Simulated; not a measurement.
# Density of states and valence spectrum of MoSi₂

MoSi₂, tetragonal, space group I4/mmm (No. 139); a = 3.200 Å and c = 7.861 Å. Calculated with the PBEsol functional (a plane-wave cutoff of 420 eV and 16 × 16 × 16 k-points); the density of states was taken on 28 × 28 × 28 k-points. Each shell's density of states is weighted with its atomic cross section and its angular factor (linearly polarised light, analyser at 30°) and broadened (Gaussian of 0.15 eV, Lorentzian of 0.2 eV growing by 0.05 eV per eV of depth).

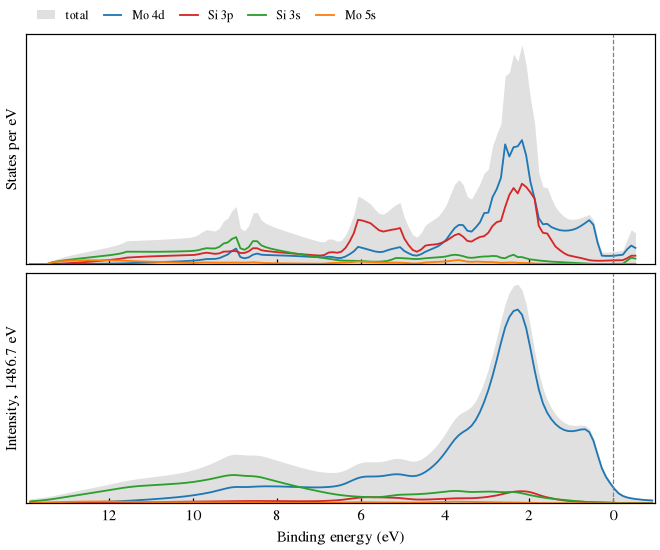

Of the filled states in the plot 37 % are Si 3p, but they give 6 % of the intensity that these states yield at 1486.7 eV, since their cross section per electron is small. In the plot the spectrum peaks at 2.3 eV (Mo 4d, 88 %) and 9.0 eV (Si 3s, 58 %). Another strong line lies outside the plot: Mo 4p at 34.9 eV.

Kohn–Sham levels stand in for ionisation energies here, which is an approximation.

The run (SCF, bands and DOS, PBEsol, Si2Mo, 3 atoms, k-mesh 16×16×16, cutoff 420 eV, dense mesh 28×28×28) took 28 s on 2 threads of Arm Neoverse V1, shared host.
